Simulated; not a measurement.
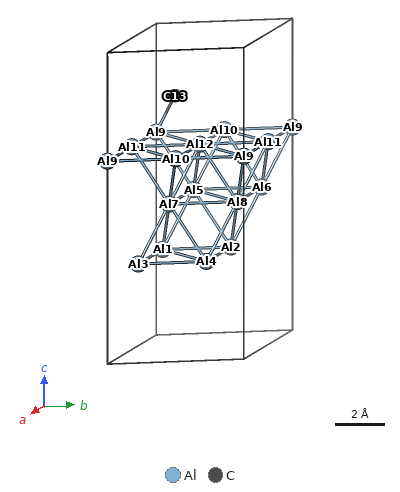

The structure as given in the input (ball-and-stick view of the cell of the calculation, with the vacuum cut short, seen slightly off an axis; atoms are numbered from 1 in the order of the input).

# Geometry relaxation of Al12C (part 1 of 2)

System: Al12C (slab, 13 atoms in the cell).
Method: DFT PBE, scalar-relativistic, plane waves, PAW, no spin polarisation.

The structure derives from an entry of the Crystallography Open Database. The input holds or restrains some coordinates. Figures and captions count atoms from 1; the log counts them from 0 in places.

The input:
```yaml
crystal:
  lattice:
    - [5.7143028096, 0.0, 0.0]
    - [-2.8571514048, 4.948731398, 0.0]
    - [0.0, 0.0, 20.1016424764]
  atoms:
    - { symbol: Al, position: [0.3333333333, 0.1666666667, 0.1989887147] }
    - { symbol: Al, position: [0.3333333333, 0.6666666667, 0.1989887147] }
    - { symbol: Al, position: [0.8333333333, 0.1666666667, 0.1989887147] }
    - { symbol: Al, position: [0.8333333333, 0.6666666667, 0.1989887147] }
    - { symbol: Al, position: [0.1666666667, 0.3333333333, 0.3134533099] }
    - { symbol: Al, position: [0.1666666667, 0.8333333333, 0.3134533099] }
    - { symbol: Al, position: [0.6666666667, 0.3333333333, 0.3134533099] }
    - { symbol: Al, position: [0.6666666667, 0.8333333333, 0.3134533099] }
    - { symbol: Al, position: [0.0, 0.0, 0.4279074452] }
    - { symbol: Al, position: [0.0, 0.5, 0.4279074452] }
    - { symbol: Al, position: [0.5, 0.0, 0.4279074452] }
    - { symbol: Al, position: [0.5, 0.5, 0.4279074452] }
    - { symbol: C, position: [0.0833333333, 0.1666666667, 0.5084816029] }
basis:
  ecutwfc: 420
kpoints:
  mp_grid: { grid: [6, 6, 1] }
hamiltonian:
  xc: pbe
scf:
  occupations: { method: gaussian, width: 0.1 }
output:
  forces: true
  eigenvalues: true
relax:
  adjacent_minimum: "off"
  f_tol: 0.025
  max_steps: 16
  constraints:
    - { sites: [0, 1, 2, 3, 4, 5, 6, 7, 8, 9, 10, 11] }
    - { sites: [12], fix: xy }
efield:
  axis: 3
  dipole_correction: true
  ramp_width: 0.04
```

Machine: 4 threads of Arm Neoverse N1, 98 GiB of memory available, shared host.

Command:
```bash
dft run input.yaml --threads 4 --pin off --max-ram 12288MiB --backend cpu --events-out ev --progress --plain --runs-dir out
```

What the program printed:
```
Engine: dft, aarch64-unknown-linux-gnu
Pseudopotentials: kind: paw
Pseudopotential: Al, paw, valence charge 3, recommended cutoff 420 eV (normal), Al.paw
Pseudopotential: C, paw, valence charge 4, recommended cutoff 420 eV (normal), C.paw
Functional definition: PBE
  parameter kappa = 0.804
  parameter beta = 0.06672455060314922
  exchange = pbe_x(kappa = kappa, mu = beta*pi^2/3)
  correlation = pbe_c(beta = beta)
Crystal: 13 atoms, lattice volume = 568.445 Å³
Basis set: ecut = 420 eV, 11155 PW (Γ), exchange–correlation on 80×80×270 points (8 copies of the dense FFT grid, shifted against one another)
Bands: 33, of which v1, the nominal top of the filled ones, is band 20 counted from 1 (19 counted from 0)
Symmetry: 2 space group operations
Space group: Cm (ITA 8), of the structure as read, at distance tolerance 8.3e-5 Å
k-points: 13 of 36 (time reversal used)
Non-local potential: Al, projectors of the file, l = 0: 2, l = 1: 2, l = 2: 1
Non-local potential: C, projectors of the file, l = 0: 2, l = 1: 2, l = 2: 1
PAW form: soft (Blöchl's): semilocal exchange-correlation on the pseudo side does not see the compensation charge
PAW one-centre angular grid: Al, 110 points (default); XC on 64 Gauss nodes
PAW one-centre angular grid: C, 110 points (default); XC on 64 Gauss nodes
Initial density: superposition of atomic densities (neutral atoms: chi_scale 0, normalization atom), corrected by the library's trained network
Initial wavefunctions: pseudopotential atomic-orbital guess
Functional: x = pbe(κ = 0.804, μ = 0.2195149727645171), c = pbe(β = 0.06672455060314922)
SCF iter   1: F=—  HF=-6693.850957 eV  |F-HF|=—  |Δ(HF+E_count)|=         —  Δρ=4.89e-3  dr2=1.07e0  ethr=1.77e-3  p=-0.284 e·Å  D=-9.05e-2 V/Å  ΔV_dip=1.82 eV  dr2_dipole=2.74e-1  V_vac-E_F(+/−)=5.72/3.90 eV  ⟨swp⟩=10.2  Hψ=2845  notcnv=0
efield: sawtooth ramp at fractional position 0.8337 (placed from the atoms, in the widest stretch of the axis that holds none; the zero of the levels goes with the place), width 0.0400; the density the first Hamiltonian is built on has a dipole p = -0.284 e·Å; the dipole correction subtracts the counter field D = -9.05e-2 V/Å, which shifts the + side's vacuum level by +1.82 eV against the − side's; the planar-averaged density in the ramp window peaks in size at 6.5e-5 e/Å³
preconditioner: auto → LDOS  [metal: Δε(μ)=0.088 eV  Ē_g=6.245 eV  σ=0.100 eV  W_gap=0.41  n_scr=52 (ndim 8)  ℏωp=9.9 eV  f_vac=0.505  D(μ)=4.87/eV (n_scr^D=6)  β→1.0]
SCF iter   2: F=—  HF=-6693.804750 eV  |F-HF|=—  |Δ(HF+E_count)|=   4.62e-2  Δρ=2.93e-3  dr2=2.18e-1  ethr=1.77e-3  p=-0.261 e·Å  D=-8.32e-2 V/Å  ΔV_dip=1.67 eV  dr2_dipole=8.17e-2  V_vac-E_F(+/−)=5.66/3.98 eV  ⟨swp⟩=1.4  Hψ=539  notcnv=0  defer=24
SCF iter   3: F=—  HF=-6693.795227 eV  |F-HF|=—  |Δ(HF+E_count)|=   9.52e-3  Δρ=6.08e-4  dr2=8.35e-3  ethr=5.44e-4  p=-0.286 e·Å  D=-9.11e-2 V/Å  ΔV_dip=1.83 eV  dr2_dipole=2.08e-3  V_vac-E_F(+/−)=5.78/3.95 eV  ⟨swp⟩=1.0  Hψ=360  notcnv=0  defer=69
SCF iter   4: F=—  HF=-6693.796113 eV  |F-HF|=—  |Δ(HF+E_count)|=   8.85e-4  Δρ=1.90e-4  dr2=1.24e-3  ethr=2.09e-5  p=-0.286 e·Å  D=-9.12e-2 V/Å  ΔV_dip=1.83 eV  dr2_dipole=1.53e-4  V_vac-E_F(+/−)=5.79/3.95 eV  ⟨swp⟩=2.5  Hψ=634  notcnv=0  defer=53
SCF iter   5: F=—  HF=-6693.796052 eV  |F-HF|=—  |Δ(HF+E_count)|=   6.08e-5  Δρ=5.49e-5  dr2=3.16e-5  ethr=3.10e-6  p=-0.287 e·Å  D=-9.14e-2 V/Å  ΔV_dip=1.84 eV  dr2_dipole=7.03e-6  V_vac-E_F(+/−)=5.78/3.95 eV  ⟨swp⟩=2.5  Hψ=552  notcnv=0  defer=49
SCF iter   6: F=-6693.796063 eV  HF=-6693.796062 eV  |F-HF|=4.30e-7  |Δ(HF+E_count)|=   1.07e-5  Δρ=1.40e-5  dr2=1.76e-6  ethr=3.91e-8  p=-0.287 e·Å  D=-9.13e-2 V/Å  ΔV_dip=1.84 eV  dr2_dipole=3.31e-7  V_vac-E_F(+/−)=5.78/3.95 eV  ⟨swp⟩=19.2  Hψ=3023  notcnv=0
SCF 1 converged in 6 iterations: F = -6693.796063 eV  dr2 = 1.76e-6
  greatest PAW one-centre occupation: 0.735 electrons in one spin orbital (limit 2), on the C atom at site 12 (counted from 0), in its partial waves of l = 0
relax step   1: F+E_penalty+E_count = -6693.79606286 eV  Δ(F+E_penalty+E_count) = +0.000e0 eV  max|allowed force component| = 4.448e-1 eV/Å  Δτ_max = 0.0000 Å  (6 SCF iters, dr2 threshold 1.56e-5 eV, accepted)
Initial density: handed on by an earlier stage of this run
Initial wavefunctions: those handed on with the density
iter 1 solved again at ethr=3.67e-5 eV; its pass at ethr=3.10e-3 eV (dr2=1.47e-2 eV) is discarded
SCF iter   1: F=—  HF=-6693.801274 eV  |F-HF|=—  |Δ(HF+E_count)|=         —  Δρ=8.40e-4  dr2=1.45e-2  ethr=3.67e-5  p=-0.287 e·Å  D=-9.13e-2 V/Å  ΔV_dip=1.84 eV  dr2_dipole=3.57e-3  V_vac-E_F(+/−)=5.77/3.94 eV  ⟨swp⟩=1.0  Hψ=1170  notcnv=0  defer=4
efield: sawtooth ramp at fractional position 0.8337 (handed on by an earlier solve), width 0.0400; the density the first Hamiltonian is built on has a dipole p = -0.287 e·Å; the dipole correction subtracts the counter field D = -9.13e-2 V/Å, which shifts the + side's vacuum level by +1.84 eV against the − side's; the planar-averaged density in the ramp window peaks in size at 1.1e-6 e/Å³
preconditioner: auto → LDOS  [metal: Δε(μ)=0.052 eV  Ē_g=6.234 eV  σ=0.100 eV  W_gap=0.29  n_scr=52 (ndim 8)  ℏωp=9.9 eV  f_vac=0.506  D(μ)=5.04/eV (n_scr^D=8)  β→1.0]
SCF iter   2: F=—  HF=-6693.800318 eV  |F-HF|=—  |Δ(HF+E_count)|=   9.56e-4  Δρ=3.27e-4  dr2=1.04e-3  ethr=3.63e-5  p=-0.285 e·Å  D=-9.08e-2 V/Å  ΔV_dip=1.83 eV  dr2_dipole=2.55e-4  V_vac-E_F(+/−)=5.77/3.95 eV  ⟨swp⟩=1.2  Hψ=366  notcnv=0  defer=4
SCF iter   3: F=—  HF=-6693.800459 eV  |F-HF|=—  |Δ(HF+E_count)|=   1.41e-4  Δρ=1.14e-4  dr2=2.83e-4  ethr=2.61e-6  p=-0.287 e·Å  D=-9.15e-2 V/Å  ΔV_dip=1.84 eV  dr2_dipole=7.13e-5  V_vac-E_F(+/−)=5.78/3.94 eV  ⟨swp⟩=2.0  Hψ=591  notcnv=0  defer=4
SCF iter   4: F=—  HF=-6693.800452 eV  |F-HF|=—  |Δ(HF+E_count)|=   7.17e-6  Δρ=3.66e-5  dr2=2.10e-5  ethr=7.08e-7  p=-0.287 e·Å  D=-9.14e-2 V/Å  ΔV_dip=1.84 eV  dr2_dipole=3.00e-6  V_vac-E_F(+/−)=5.78/3.94 eV  ⟨swp⟩=1.2  Hψ=424  notcnv=0  defer=4
SCF iter   5: F=-6693.800452 eV  HF=-6693.800452 eV  |F-HF|=1.58e-7  |Δ(HF+E_count)|=   6.43e-8  Δρ=5.38e-6  dr2=2.90e-7  ethr=3.09e-8  p=-0.287 e·Å  D=-9.15e-2 V/Å  ΔV_dip=1.84 eV  dr2_dipole=5.68e-8  V_vac-E_F(+/−)=5.78/3.94 eV  ⟨swp⟩=13.2  Hψ=2248  notcnv=0
SCF 2 converged in 5 iterations: F = -6693.800452 eV  dr2 = 2.90e-7
  greatest PAW one-centre occupation: 0.736 electrons in one spin orbital (limit 2), on the C atom at site 12 (counted from 0), in its partial waves of l = 0
relax step   2: F+E_penalty+E_count = -6693.80045230 eV  Δ(F+E_penalty+E_count) = -4.389e-3 eV  max|allowed force component| = 2.136e-1 eV/Å  Δτ_max = 0.0134 Å  (5 SCF iters, dr2 threshold 1.24e-5 eV, accepted)
SCF iter   1: F=—  HF=-6693.802497 eV  |F-HF|=—  |Δ(HF+E_count)|=         —  Δρ=7.93e-4  dr2=1.32e-2  ethr=3.23e-4  p=-0.287 e·Å  D=-9.15e-2 V/Å  ΔV_dip=1.84 eV  dr2_dipole=3.32e-3  V_vac-E_F(+/−)=5.77/3.93 eV  ⟨swp⟩=1.2  Hψ=639  notcnv=0
efield: sawtooth ramp at fractional position 0.8337 (handed on by an earlier solve), width 0.0400; the density the first Hamiltonian is built on has a dipole p = -0.287 e·Å; the dipole correction subtracts the counter field D = -9.15e-2 V/Å, which shifts the + side's vacuum level by +1.84 eV against the − side's; the planar-averaged density in the ramp window peaks in size at 9.9e-7 e/Å³
preconditioner: auto → LDOS  [metal: Δε(μ)=0.051 eV  Ē_g=6.231 eV  σ=0.100 eV  W_gap=0.28  n_scr=52 (ndim 8)  ℏωp=9.9 eV  f_vac=0.506  D(μ)=5.08/eV (n_scr^D=14)  β→1.0]
SCF iter   2: F=—  HF=-6693.801685 eV  |F-HF|=—  |Δ(HF+E_count)|=   8.12e-4  Δρ=3.07e-4  dr2=9.58e-4  ethr=3.30e-5  p=-0.286 e·Å  D=-9.10e-2 V/Å  ΔV_dip=1.83 eV  dr2_dipole=2.38e-4  V_vac-E_F(+/−)=5.77/3.94 eV  ⟨swp⟩=1.0  Hψ=533  notcnv=0
SCF iter   3: F=—  HF=-6693.801820 eV  |F-HF|=—  |Δ(HF+E_count)|=   1.36e-4  Δρ=1.08e-4  dr2=2.48e-4  ethr=2.40e-6  p=-0.288 e·Å  D=-9.16e-2 V/Å  ΔV_dip=1.84 eV  dr2_dipole=6.20e-5  V_vac-E_F(+/−)=5.78/3.94 eV  ⟨swp⟩=2.2  Hψ=628  notcnv=0
SCF iter   4: F=—  HF=-6693.801815 eV  |F-HF|=—  |Δ(HF+E_count)|=   4.97e-6  Δρ=3.62e-5  dr2=2.15e-5  ethr=6.21e-7  p=-0.288 e·Å  D=-9.15e-2 V/Å  ΔV_dip=1.84 eV  dr2_dipole=3.19e-6  V_vac-E_F(+/−)=5.78/3.94 eV  ⟨swp⟩=1.0  Hψ=360  notcnv=0
SCF iter   5: F=-6693.801816 eV  HF=-6693.801815 eV  |F-HF|=1.16e-7  |Δ(HF+E_count)|=   4.57e-8  Δρ=4.77e-6  dr2=2.59e-7  ethr=7.13e-9  p=-0.288 e·Å  D=-9.16e-2 V/Å  ΔV_dip=1.84 eV  dr2_dipole=6.03e-8  V_vac-E_F(+/−)=5.78/3.94 eV  ⟨swp⟩=13.2  Hψ=2515  notcnv=0
SCF 3 converged in 5 iterations: F = -6693.801816 eV  dr2 = 2.59e-7
relax step   3: F+E_penalty+E_count = -6693.80181559 eV  Δ(F+E_penalty+E_count) = -1.363e-3 eV  max|allowed force component| = 5.032e-3 eV/Å  Δτ_max = 0.0126 Å  (5 SCF iters, dr2 threshold 2.85e-6 eV, accepted)
iter 1 solved again at ethr=4.16e-10 eV; its pass at ethr=3.10e-3 eV (dr2=1.66e-7 eV) is discarded
SCF iter   1: F=—  HF=-6693.801716 eV  |F-HF|=—  |Δ(HF+E_count)|=         —  Δρ=4.96e-6  dr2=1.67e-7  ethr=4.16e-10  p=-0.288 e·Å  D=-9.16e-2 V/Å  ΔV_dip=1.84 eV  dr2_dipole=1.36e-8  V_vac-E_F(+/−)=5.78/3.94 eV  ⟨swp⟩=1.1  Hψ=1171  notcnv=0
efield: sawtooth ramp at fractional position 0.8337 (handed on by an earlier solve), width 0.0400; the density the first Hamiltonian is built on has a dipole p = -0.288 e·Å; the dipole correction subtracts the counter field D = -9.16e-2 V/Å, which shifts the + side's vacuum level by +1.84 eV against the − side's; the planar-averaged density in the ramp window peaks in size at 9.9e-7 e/Å³
preconditioner: auto → LDOS  [metal: Δε(μ)=0.053 eV  Ē_g=6.232 eV  σ=0.100 eV  W_gap=0.29  n_scr=52 (ndim 8)  ℏωp=9.9 eV  f_vac=0.506  D(μ)=5.05/eV (n_scr^D=8)  β→1.0]
SCF iter   2: F=—  HF=-6693.801816 eV  |F-HF|=—  |Δ(HF+E_count)|=   1.00e-4  Δρ=2.19e-6  dr2=4.87e-8  ethr=2.50e-10  p=-0.288 e·Å  D=-9.16e-2 V/Å  ΔV_dip=1.84 eV  dr2_dipole=6.48e-9  V_vac-E_F(+/−)=5.78/3.94 eV  ⟨swp⟩=6.4  Hψ=1976  notcnv=0
SCF iter   3: F=-6693.801816 eV  HF=-6693.801816 eV  |F-HF|=6.86e-9  |Δ(HF+E_count)|=   4.32e-8  Δρ=7.34e-7  dr2=5.14e-9  ethr=1.22e-10  p=-0.288 e·Å  D=-9.16e-2 V/Å  ΔV_dip=1.84 eV  dr2_dipole=2.37e-10  V_vac-E_F(+/−)=5.78/3.94 eV  ⟨swp⟩=3.5  Hψ=1502  notcnv=0
SCF 4 converged in 3 iterations: F = -6693.801816 eV  dr2 = 5.14e-9
relax step   4: F+E_penalty+E_count = -6693.80181582 eV  Δ(F+E_penalty+E_count) = -2.316e-7 eV  max|allowed force component| = 4.747e-3 eV/Å  Δτ_max = 0.0000 Å  (3 SCF iters, accepted)
```

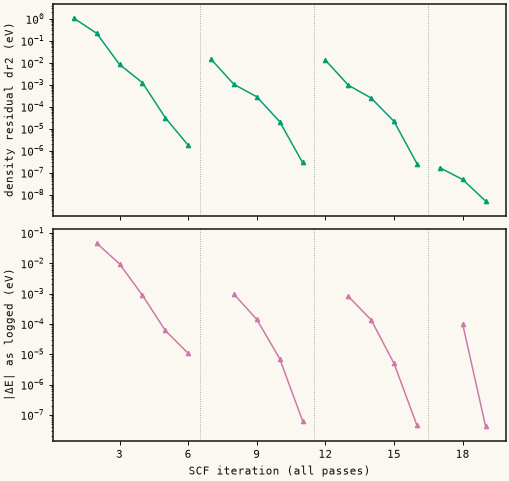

Convergence of the self-consistent field: density residual dr2 and size of the energy change against the SCF iteration. The dotted lines part the SCF passes of the relaxation: geometry steps, rejected trials and re-solves on a re-selected basis. The passes take 6, 5, 5 and 3 iterations.

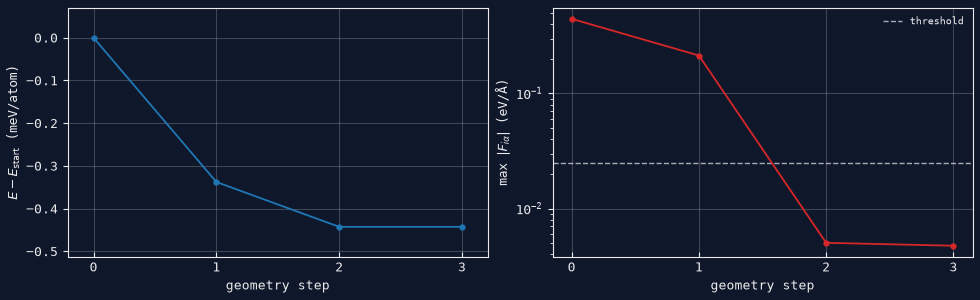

Progress of the restrained relaxation, step by step (the first geometry is step 0 here and step 1 in the log).
